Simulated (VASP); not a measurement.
# Ti2O3 (Tistarite): cell size against the level of theory

Aim: relax Ti2O3 (Tistarite) at several levels and hold each cell against experiment. The levels: LDA, PBEsol, r2SCAN, r2SCAN + rVV10, optB88-vdW, vdW-DF-cx, optB86b-vdW and r2SCAN + D4. The start is a cell from a database of measured crystal structures.

Method: LDA, no spin polarisation; plane waves and PAW (Ti_sv, O), in the first sound run; inputs show where later runs differ, in VASP 6.6.1.

**Measured values to reproduce.**

For Ti2O3, corundum (bulk reference, 300 K), “Metallic ground states of undoped Ti2O3 films induced by elongated c-axis lattice constant” (2020, pmc:7747712) quotes earlier work: lattice constant c (c, bulk) 13.61 Å [literature value quoted for comparison].

Report form: the programs' logs are mostly left out.

The database entry behind the starting cell differs from later determinations by our own check (about 0.2 % off), so it need not match the best structure at ambient conditions.

## 1. Starting point

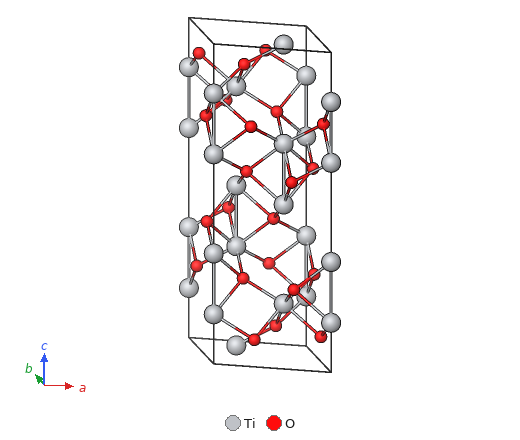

Start, viewed slightly off an axis; titanium light grey, oxygen red. This picture shows the conventional cell, with its axes. Some periodic images of atoms are drawn too.

Structure file:

```
Ti O
1.0
     2.57450    1.48639    4.54733
    -2.57450    1.48639    4.54733
     0.00000   -2.97278    4.54733
Ti O
4 6
Direct
  0.34500 0.34500 0.34500
  0.15500 0.15500 0.15500
  0.65500 0.65500 0.65500
  0.84500 0.84500 0.84500
  0.56700 0.93300 0.25000
  0.25000 0.56700 0.93300
  0.93300 0.25000 0.56700
  0.43300 0.06700 0.75000
  0.75000 0.43300 0.06700
  0.06700 0.75000 0.43300
```

## 2. Relaxation with LDA

Properties are meant for the cell that this level of theory prefers, so cell and atoms are relaxed first (ISIF = 3) until forces and stress are small; EDIFFG sets the threshold. LDA, the lowest rung, knows the local density alone.

INCAR

```
SYSTEM = Ti2O3
PREC = Accurate
ENCUT = 560
EDIFF = 1E-06
NELM = 100
ISMEAR = -1
SIGMA = 0.05
LREAL = .FALSE.
ALGO = Normal
GGA = CA
NBANDS = 52
LASPH = .TRUE.
LORBIT = 11
LWAVE = .FALSE.
LCHARG = .FALSE.
KPAR = 8
IBRION = 2
NSW = 60
ISIF = 3
EDIFFG = -0.01
```

POSCAR

```
Ti2O3
1.0
    2.5745000000      1.4863882680      4.5473333333
   -2.5745000000      1.4863882680      4.5473333333
    0.0000000000     -2.9727765361      4.5473333333
Ti O
4 6
Direct
    0.3450000000      0.3450000000      0.3450000000
    0.1550000000      0.1550000000      0.1550000000
    0.6550000000      0.6550000000      0.6550000000
    0.8450000000      0.8450000000      0.8450000000
    0.5670000000      0.9330000000      0.2500000000
    0.2500000000      0.5670000000      0.9330000000
    0.9330000000      0.2500000000      0.5670000000
    0.4330000000      0.0670000000      0.7500000000
    0.7500000000      0.4330000000      0.0670000000
    0.0670000000      0.7500000000      0.4330000000
```

KPOINTS

```
Automatic mesh
0
Gamma
5 5 5
0 0 0
```

The projector-augmented-wave data sets are Ti_sv and O (PBE family, release 64).

Launch:

```bash
$ mpirun -np 8 vasp_std
```

Elapsed: 3 min, on 8 MPI ranks of AMD EPYC 7R43, shared host; peak memory 2.3 GiB.

This run has no spin polarisation, although Ti can carry a moment. The k-mesh is coarse for a metal. The PAW data sets were made with PBE, though LDA sets exist; this is a small mismatch. The run keeps the 12 symmetry operations of its start, so it cannot find a distortion of lower symmetry.

The steps of the relaxation:

| step | energy less that of the first step (eV) | largest force (eV/Å) | pressure (GPa) | volume (Å³) |
| --- | --- | --- | --- | --- |
| 1 | 0.0000 | 0.3513 | -11.77 | 104.41 |
| 2 | 0.0674 | 0.2961 | 18.74 | 93.22 |
| 3 | -0.2407 | 0.1561 | 0.83 | 98.95 |
| 4 | -0.2407 | 0.1580 | 1.11 | 98.84 |
| 5 | -0.2764 | 0.1202 | 0.64 | 99.09 |
| 6 | -0.2855 | 0.1047 | 0.22 | 99.31 |
| 7 | -0.2856 | 0.0953 | 0.23 | 99.29 |
| 8 | -0.2882 | 0.0142 | -0.18 | 99.53 |
| 9 | -0.2882 | 0.0106 | -0.21 | 99.54 |
| 10 | -0.2882 | 0.0167 | 0.25 | 99.36 |
| 11 | -0.2883 | 0.0096 | 0.02 | 99.46 |

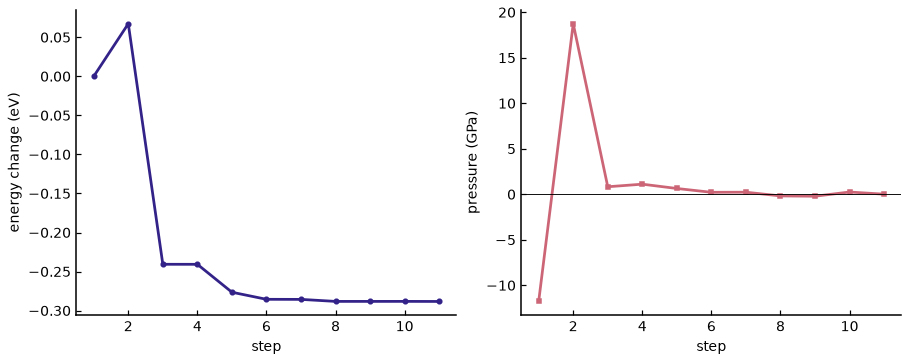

Energy and pressure along the relaxation.

| conventional cell, symmetrised | before | after | change |
| --- | --- | --- | --- |
| a (Å) | 5.149 | 4.997 | -2.9 % |
| b (Å) | 5.149 | 4.997 | -2.9 % |
| c (Å) | 13.642 | 13.795 | +1.1 % |
| volume (Å³/atom) | 10.44 | 9.95 | -4.7 % |

The atoms that moved most (Å, as changes of fractional coordinates times the final cell):

| atom | dx | dy | dz | length |
| --- | --- | --- | --- | --- |
| O8 | 0.027 | 0.000 | 0.000 | 0.027 |
| O5 | -0.027 | 0.000 | 0.000 | 0.027 |
| O10 | -0.014 | -0.024 | 0.000 | 0.027 |
| O9 | -0.014 | 0.024 | 0.000 | 0.027 |
| O7 | 0.014 | 0.024 | 0.000 | 0.027 |
| O6 | 0.014 | -0.024 | 0.000 | 0.027 |
| Ti3 | 0.000 | 0.000 | -0.011 | 0.011 |
| Ti4 | 0.000 | 0.000 | 0.011 | 0.011 |

The relaxed structure:

```cif
data_structure
_symmetry_space_group_name_H-M 'P 1'
_symmetry_Int_Tables_number 1
_cell_length_a 5.4286
_cell_length_b 5.4286
_cell_length_c 5.4286
_cell_angle_alpha 54.811
_cell_angle_beta 54.811
_cell_angle_gamma 54.811
_cell_volume 99.46
loop_
_atom_site_label
_atom_site_type_symbol
_atom_site_fract_x
_atom_site_fract_y
_atom_site_fract_z
_atom_site_occupancy
Ti1 Ti 0.34577 0.34577 0.34577 1
Ti2 Ti 0.15423 0.15423 0.15423 1
Ti3 Ti 0.65423 0.65423 0.65423 1
Ti4 Ti 0.84577 0.84577 0.84577 1
O5 O 0.56155 0.93845 0.25000 1
O6 O 0.25000 0.56155 0.93845 1
O7 O 0.93845 0.25000 0.56155 1
O8 O 0.43845 0.06155 0.75000 1
O9 O 0.75000 0.43845 0.06155 1
O10 O 0.06155 0.75000 0.43845 1
```

This step gave:

- electrons: 84
- bands: 52
- irreducible k points: 19
- symmetry operations: 12
- free energy (TOTEN): -99.5332 eV
- energy at zero smearing: -99.5160 eV
- Fermi energy: 8.971 eV
- pressure: 0.01599 GPa
- metallic: yes
- SCF cycles over all ionic steps: 93

It ends with a largest force of 0.010 eV/Å and a pressure of 0.02 GPa. The volume lies -4.7 % from that of the database's start, which holds the thermal and zero-point expansion of its experiment. LDA is known to overbind. The conventional cell has a = 4.997 and c = 13.795 Å.

## 3. Relaxation with PBEsol

This step: PBEsol, no spin polarisation; plane waves and PAW (Ti_sv, O) (VASP 6.6.1).

PBEsol restores the gradient expansion of exchange and is tuned for the cells of solids.

Edit INCAR of step 2 so:

```diff
@@ -9,3 +9,3 @@
 ALGO = Normal
-GGA = CA
+GGA = PS
 NBANDS = 52
```

POSCAR is that of step 2.

KPOINTS is that of step 2.

Launch:

```bash
$ mpirun -np 8 vasp_std
```

It took 2.3 min on 8 MPI ranks; peak memory 2.6 GiB; 18 min of CPU time.

The PAW data sets were made with PBE, which is usual practice but a small mismatch for other functionals.

The steps of the relaxation:

| step | energy less that of the first step (eV) | largest force (eV/Å) | pressure (GPa) | volume (Å³) |
| --- | --- | --- | --- | --- |
| 1 | 0.0000 | 0.2819 | -5.88 | 104.41 |
| 2 | -0.0345 | 0.1323 | 7.96 | 98.71 |
| 3 | -0.0865 | 0.1414 | 1.53 | 101.14 |
| 4 | -0.1191 | 0.0962 | 0.65 | 101.59 |
| 5 | -0.1263 | 0.0698 | -0.02 | 101.93 |
| 6 | -0.1263 | 0.0641 | 0.03 | 101.90 |
| 7 | -0.1275 | 0.0094 | 0.07 | 101.95 |

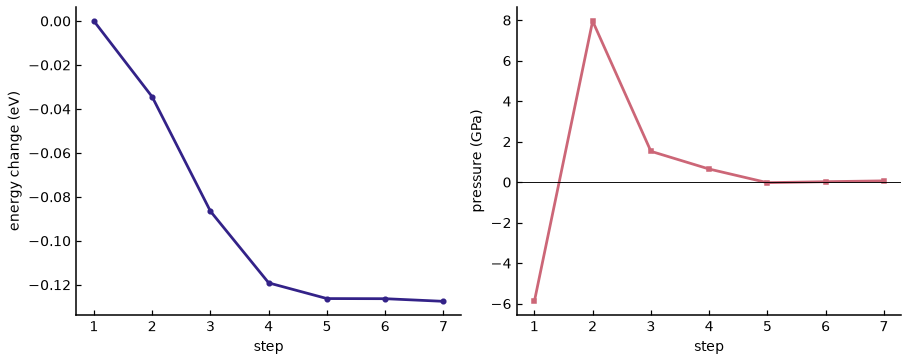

Energy and pressure along the relaxation.

| conventional cell, symmetrised | before | after | change |
| --- | --- | --- | --- |
| a (Å) | 5.149 | 5.041 | -2.1 % |
| b (Å) | 5.149 | 5.041 | -2.1 % |
| c (Å) | 13.642 | 13.900 | +1.9 % |
| volume (Å³/atom) | 10.44 | 10.20 | -2.4 % |

The atoms that moved most (Å, as changes of fractional coordinates times the final cell):

| atom | dx | dy | dz | length |
| --- | --- | --- | --- | --- |
| O8 | 0.025 | 0.000 | 0.000 | 0.025 |
| O5 | -0.025 | 0.000 | 0.000 | 0.025 |
| O7 | 0.013 | 0.022 | 0.000 | 0.025 |
| O6 | 0.013 | -0.022 | 0.000 | 0.025 |
| O10 | -0.013 | -0.022 | 0.000 | 0.025 |
| O9 | -0.013 | 0.022 | 0.000 | 0.025 |
| Ti3 | 0.000 | 0.000 | -0.008 | 0.008 |
| Ti4 | 0.000 | 0.000 | 0.008 | 0.008 |

Final coordinates:

```cif
data_structure
_symmetry_space_group_name_H-M 'P 1'
_symmetry_Int_Tables_number 1
_cell_length_a 5.4716
_cell_length_b 5.4716
_cell_length_c 5.4716
_cell_angle_alpha 54.853
_cell_angle_beta 54.853
_cell_angle_gamma 54.853
_cell_volume 101.95
loop_
_atom_site_label
_atom_site_type_symbol
_atom_site_fract_x
_atom_site_fract_y
_atom_site_fract_z
_atom_site_occupancy
Ti1 Ti 0.34558 0.34558 0.34558 1
Ti2 Ti 0.15442 0.15442 0.15442 1
Ti3 Ti 0.65442 0.65442 0.65442 1
Ti4 Ti 0.84558 0.84558 0.84558 1
O5 O 0.56199 0.93801 0.25000 1
O6 O 0.25000 0.56199 0.93801 1
O7 O 0.93801 0.25000 0.56199 1
O8 O 0.43801 0.06199 0.75000 1
O9 O 0.75000 0.43801 0.06199 1
O10 O 0.06199 0.75000 0.43801 1
```

This step gave:

```
free energy (TOTEN)             : -94.6024 eV
energy at zero smearing         : -94.5850 eV
Fermi energy                    : 8.925 eV
pressure                        : 0.06701 GPa
SCF cycles over all ionic steps : 63
```

It ends at 10.20 Å³/atom, -2.4 % from the start, with 0.07 GPa left. The conventional cell has a = 5.041 and c = 13.900 Å.

## 4. Relaxation with r2SCAN

This step: r2SCAN, no spin polarisation; plane waves and PAW (Ti_sv, O) (VASP 6.6.1).

r2SCAN adds the kinetic-energy density, costs more than a GGA and is run with LASPH.

Edit INCAR of step 3 so:

```diff
@@ -9,5 +9,5 @@
 ALGO = Normal
-GGA = PS
+METAGGA = R2SCAN
+LASPH = .TRUE.
 NBANDS = 52
-LASPH = .TRUE.
 LORBIT = 11
```

POSCAR is that of step 3.

KPOINTS is that of step 3.

Launch:

```bash
$ mpirun -np 8 vasp_std
```

Run time: 9.6 min. Hardware: 8 MPI ranks; peak memory 2.6 GiB.

The steps of the relaxation:

| step | energy less that of the first step (eV) | largest force (eV/Å) | pressure (GPa) | volume (Å³) |
| --- | --- | --- | --- | --- |
| 1 | 0.0000 | 0.1784 | -2.04 | 104.41 |
| 2 | -0.0096 | 0.0157 | 2.92 | 102.41 |
| 3 | -0.0151 | 0.0764 | 1.01 | 103.15 |
| 4 | -0.0242 | 0.0110 | 0.42 | 103.52 |
| 5 | -0.0257 | 0.0374 | -0.04 | 103.77 |
| 6 | -0.0258 | 0.0345 | -0.01 | 103.75 |
| 7 | -0.0262 | 0.0107 | -0.09 | 103.76 |
| 8 | -0.0262 | 0.0081 | -0.14 | 103.76 |
| 9 | -0.0263 | 0.0045 | -0.12 | 103.76 |

| conventional cell, symmetrised | before | after | change |
| --- | --- | --- | --- |
| a (Å) | 5.149 | 5.102 | -0.9 % |
| b (Å) | 5.149 | 5.102 | -0.9 % |
| c (Å) | 13.642 | 13.808 | +1.2 % |
| volume (Å³/atom) | 10.44 | 10.38 | -0.6 % |

The atoms that moved most (Å, as changes of fractional coordinates times the final cell):

| atom | dx | dy | dz | length |
| --- | --- | --- | --- | --- |
| O10 | -0.006 | -0.011 | 0.000 | 0.013 |
| O9 | -0.006 | 0.011 | 0.000 | 0.013 |
| O7 | 0.006 | 0.011 | 0.000 | 0.013 |
| O6 | 0.006 | -0.011 | 0.000 | 0.013 |
| O8 | 0.013 | 0.000 | 0.000 | 0.013 |
| O5 | -0.013 | 0.000 | 0.000 | 0.013 |
| Ti4 | 0.000 | 0.000 | -0.008 | 0.008 |
| Ti3 | 0.000 | 0.000 | 0.008 | 0.008 |

Final coordinates:

```cif
data_structure
_symmetry_space_group_name_H-M 'P 1'
_symmetry_Int_Tables_number 1
_cell_length_a 5.4645
_cell_length_b 5.4645
_cell_length_c 5.4645
_cell_angle_alpha 55.658
_cell_angle_beta 55.658
_cell_angle_gamma 55.658
_cell_volume 103.76
loop_
_atom_site_label
_atom_site_type_symbol
_atom_site_fract_x
_atom_site_fract_y
_atom_site_fract_z
_atom_site_occupancy
Ti1 Ti 0.34446 0.34446 0.34446 1
Ti2 Ti 0.15554 0.15554 0.15554 1
Ti3 Ti 0.65554 0.65554 0.65554 1
Ti4 Ti 0.84446 0.84446 0.84446 1
O5 O 0.56448 0.93552 0.25000 1
O6 O 0.25000 0.56448 0.93552 1
O7 O 0.93552 0.25000 0.56448 1
O8 O 0.43552 0.06448 0.75000 1
O9 O 0.75000 0.43552 0.06448 1
O10 O 0.06448 0.75000 0.43552 1
```

It ends at 10.38 Å³/atom, -0.6 % from the start, with -0.12 GPa left. The conventional cell has a = 5.102 and c = 13.808 Å.

## 5. Relaxation with r2SCAN + rVV10

This step: r2SCAN with rVV10, no spin polarisation; plane waves and PAW (Ti_sv, O) (VASP 6.6.1).

LUSE_VDW switches on a nonlocal correlation term for dispersion.

Edit INCAR of step 4 so:

```diff
@@ -10,2 +10,6 @@
 METAGGA = R2SCAN
+LUSE_VDW = .TRUE.
+IVDW_NL = 2
+BPARAM = 11.95
+CPARAM = 0.0093
 LASPH = .TRUE.
```

POSCAR is that of step 4.

KPOINTS is that of step 4.

Launch:

```bash
$ mpirun -np 8 vasp_std
```

It took 13 min on 8 MPI ranks; peak memory 4.7 GiB; 1.7 h of CPU time.

The steps of the relaxation:

| step | energy less that of the first step (eV) | largest force (eV/Å) | pressure (GPa) | volume (Å³) |
| --- | --- | --- | --- | --- |
| 1 | 0.0000 | 0.1748 | -3.51 | 104.41 |
| 2 | 0.0001 | 0.0644 | 4.98 | 100.99 |
| 3 | -0.0247 | 0.0781 | 0.60 | 102.68 |
| 4 | -0.0323 | 0.0311 | 0.33 | 102.86 |
| 5 | -0.0354 | 0.0280 | 0.01 | 103.07 |
| 6 | -0.0357 | 0.0051 | -0.10 | 103.08 |

| conventional cell, symmetrised | before | after | change |
| --- | --- | --- | --- |
| a (Å) | 5.149 | 5.091 | -1.1 % |
| b (Å) | 5.149 | 5.091 | -1.1 % |
| c (Å) | 13.642 | 13.779 | +1.0 % |
| volume (Å³/atom) | 10.44 | 10.31 | -1.3 % |

The atoms that moved most (Å, as changes of fractional coordinates times the final cell):

| atom | dx | dy | dz | length |
| --- | --- | --- | --- | --- |
| O8 | 0.012 | 0.000 | 0.000 | 0.012 |
| O5 | -0.012 | 0.000 | 0.000 | 0.012 |
| O7 | 0.006 | 0.011 | 0.000 | 0.012 |
| O6 | 0.006 | -0.011 | 0.000 | 0.012 |
| O10 | -0.006 | -0.011 | 0.000 | 0.012 |
| O9 | -0.006 | 0.011 | 0.000 | 0.012 |

Final coordinates:

```
Ti O
1.0
     2.54541    1.46960    4.59290
    -2.54541    1.46960    4.59290
     0.00000   -2.93919    4.59290
Ti O
4 6
Direct
  0.34466 0.34466 0.34466
  0.15534 0.15534 0.15534
  0.65534 0.65534 0.65534
  0.84466 0.84466 0.84466
  0.56460 0.93540 0.25000
  0.25000 0.56460 0.93540
  0.93540 0.25000 0.56460
  0.43540 0.06460 0.75000
  0.75000 0.43540 0.06460
  0.06460 0.75000 0.43540
```

It ends at 10.31 Å³/atom, -1.3 % from the start, with -0.10 GPa left. The conventional cell has a = 5.091 and c = 13.779 Å. Against plain r2SCAN, the dispersion term moves a by -0.2 % and c by -0.2 %.

## 6. Relaxation with optB88-vdW

This step: optB88-vdW, no spin polarisation; plane waves and PAW (Ti_sv, O) (VASP 6.6.1).

optB88-vdW pairs nonlocal correlation with a B88-type exchange refitted to the binding of molecular dimers.

Edit INCAR of step 5 so:

```diff
@@ -9,7 +9,7 @@
 ALGO = Normal
-METAGGA = R2SCAN
+GGA = BO
+AGGAC = 0
 LUSE_VDW = .TRUE.
-IVDW_NL = 2
-BPARAM = 11.95
-CPARAM = 0.0093
+PARAM1 = 0.1833333333
+PARAM2 = 0.22
 LASPH = .TRUE.
```

POSCAR is that of step 5.

KPOINTS is that of step 5.

Launch:

```bash
$ mpirun -np 8 vasp_std
```

Wall time 9.8 min (8 MPI ranks); peak memory 5.6 GiB; 73 min of CPU time.

It ends at 10.46 Å³/atom, +0.2 % from the start, with -0.03 GPa left. The conventional cell has a = 5.095 and c = 13.965 Å.

## 7. Relaxation with vdW-DF-cx

This step: vdW-DF-cx, no spin polarisation; plane waves and PAW (Ti_sv, O) (VASP 6.6.1).

vdW-DF-cx takes its exchange from the same plasmon model as its correlation.

Edit INCAR of step 6 so:

```diff
@@ -9,7 +9,5 @@
 ALGO = Normal
-GGA = BO
+GGA = CX
 AGGAC = 0
 LUSE_VDW = .TRUE.
-PARAM1 = 0.1833333333
-PARAM2 = 0.22
 LASPH = .TRUE.
```

POSCAR is that of step 6.

KPOINTS is that of step 6.

Launch:

```bash
$ mpirun -np 8 vasp_std
```

It took 8.9 min on 8 MPI ranks; peak memory 5.4 GiB.

It ends at 10.27 Å³/atom, -1.7 % from the start, with 0.05 GPa left. The conventional cell has a = 5.059 and c = 13.900 Å.

## 8. Relaxation with optB86b-vdW

This step: optB86b-vdW, no spin polarisation; plane waves and PAW (Ti_sv, O) (VASP 6.6.1).

optB86b-vdW pairs nonlocal correlation with a less repulsive exchange of B86b form.

Edit INCAR of step 7 so:

```diff
@@ -9,5 +9,7 @@
 ALGO = Normal
-GGA = CX
+GGA = MK
 AGGAC = 0
 LUSE_VDW = .TRUE.
+PARAM1 = 0.1234
+PARAM2 = 1
 LASPH = .TRUE.
```

POSCAR is that of step 7.

KPOINTS is that of step 7.

Launch:

```bash
$ mpirun -np 8 vasp_std
```

Elapsed: 7.3 min, on 8 MPI ranks; peak memory 5.5 GiB.

It ends at 10.36 Å³/atom, -0.7 % from the start, with -0.03 GPa left. The conventional cell has a = 5.076 and c = 13.933 Å.

## 9. Relaxation with r2SCAN + D4

This step: r2SCAN with D4, no spin polarisation; plane waves and PAW (Ti_sv, O) (VASP 6.6.1).

A dispersion term adds the long-range attraction that semilocal functionals lack. D4 lets the coefficients depend on atomic charges too.

Edit INCAR of step 8 so:

```diff
@@ -9,7 +9,8 @@
 ALGO = Normal
-GGA = MK
-AGGAC = 0
-LUSE_VDW = .TRUE.
-PARAM1 = 0.1234
-PARAM2 = 1
+METAGGA = R2SCAN
+IVDW = 13
+VDW_S6 = 1
+VDW_S8 = 0.6018749
+VDW_A1 = 0.51559235
+VDW_A2 = 5.77342911
 LASPH = .TRUE.
```

POSCAR is that of step 8.

KPOINTS is that of step 8.

Launch:

```bash
$ mpirun -np 8 vasp_std
```

It took 8.6 min on 8 MPI ranks; peak memory 2.6 GiB; 64 min of CPU time.

It ends at 10.30 Å³/atom, -1.3 % from the start, with -0.09 GPa left. The conventional cell has a = 5.090 and c = 13.779 Å. Against plain r2SCAN, the dispersion term moves a by -0.2 % and c by -0.2 %.

## 10. The cells as a table

This step: relaxed cells at several levels; plane waves and PAW (VASP 6.6.1).

No new run; the numbers come from the runs before.

Lengths are those of the conventional cell; cost is the wall time of each run, as given at its step, times its ranks, without the set-up around it. Results by level, by row:

| level | volume (Å³/atom) | change from the start (%) | a (Å) | c (Å) | cost (core minutes) |
| --- | --- | --- | --- | --- | --- |
| LDA | 9.95 | -4.7 | 4.997 | 13.79 | 24.3 |
| PBEsol | 10.2 | -2.4 | 5.041 | 13.9 | 18.7 |
| r2SCAN | 10.38 | -0.6 | 5.102 | 13.81 | 76.7 |
| r2SCAN + rVV10 | 10.31 | -1.3 | 5.091 | 13.78 | 107 |
| optB88-vdW | 10.46 | 0.2 | 5.095 | 13.96 | 78.5 |
| vdW-DF-cx | 10.27 | -1.7 | 5.059 | 13.9 | 71.5 |
| optB86b-vdW | 10.36 | -0.7 | 5.076 | 13.93 | 58.1 |
| r2SCAN + D4 | 10.3 | -1.3 | 5.09 | 13.78 | 68.4 |

## 11. Summary of results

```json
{
 "volume, LDA": "9.946 Å³/atom",
 "volume, PBEsol": "10.20 Å³/atom",
 "volume, r2SCAN": "10.38 Å³/atom",
 "volume, r2SCAN + rVV10": "10.31 Å³/atom",
 "volume, optB88-vdW": "10.46 Å³/atom",
 "volume, vdW-DF-cx": "10.27 Å³/atom",
 "volume, optB86b-vdW": "10.36 Å³/atom",
 "volume, r2SCAN + D4": "10.30 Å³/atom"
}
```

**Reading.** For Ti2O3 (Tistarite) the levels give volumes between 9.946 Å³/atom (LDA) and 10.46 Å³/atom (optB88-vdW), a spread of 5.2 %, while the cost of the finished runs spans a factor of 5.8. Only c has a measured value here, so the levels are not ranked on the whole cell. The costs hold the number of ionic steps as well as the price of the functional. The closing table has room for seven levels; optB86b-vdW stands in the table of levels alone. Adding rVV10 to r2SCAN changes the volume by -0.7 % (a by -0.2 % and c by -0.2 %). Adding D4 to r2SCAN changes the volume by -0.7 % (a by -0.2 % and c by -0.2 %). Within 0.02 Å all end in space group R-3c; the runs can't lower the symmetry of the start. The k-sampling is coarse for a metal, so the Fermi level, pressures and the shape of the cell carry errors. Magnetism was not tested. Each is a single relaxation on the plane waves of the start cell, so larger changes of volume carry a basis-set error that was not tested here.

Calculation against experiment:

| quantity | measured | LDA | PBEsol | r2SCAN | r2SCAN + rVV10 | optB88-vdW | vdW-DF-cx | r2SCAN + D4 |
| --- | --- | --- | --- | --- | --- | --- | --- | --- |
| lattice constant c (Å) | 13.61 | 13.795 (+1.4 %) | 13.900 (+2.1 %) | 13.808 (+1.5 %) | 13.779 (+1.2 %) | 13.965 (+2.6 %) | 13.900 (+2.1 %) | 13.779 (+1.2 %) |

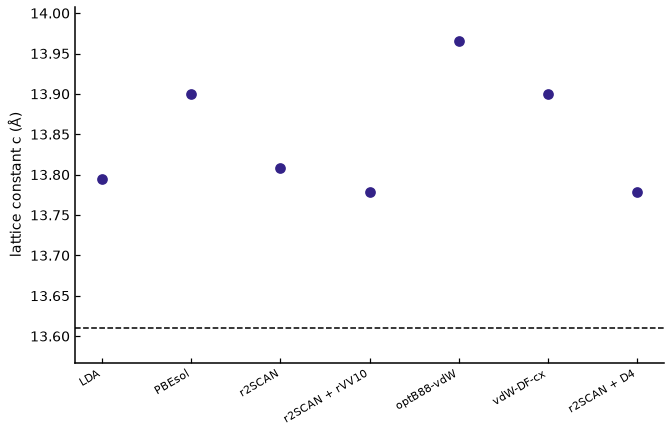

The lattice constant c by level; the dashed line is the measured value.

Measured values from pmc:7747712 (2020).

**Verdict.** For the lattice constant c, of the levels listed nearest comes r2SCAN + D4 (+1.2 %, fair agreement) and farthest optB88-vdW (+2.6 %, a clear miss). The grades are ours: good and fair within 0.8 and 2 % for the lattice constant c. For lattice constants the calculation has a static lattice, without zero-point motion or thermal expansion (measured at up to 300 K). As a rule both would widen the computed cell, so the excess over experiment is if anything larger than shown.

[Lines on the potential files, build, host, timing and source positions are cut from VASP's logs without a mark.]

[Logs are printed without paths, hosts, clocks, repeated set-up lines and the standing remarks that a program may print on its own settings, such as how far it seeks lower states.]

[Hosts, paths, dates, database ids (printed as entryN), source tags and the programs' standing remarks are cut or masked in the printed files.]

[A measured line is paired with the nearest computed mode of its activity, which favours agreement.]

[In band tables of VASP the shares of atoms and orbitals are scaled to a sum of 1 inside the atoms' spheres.]
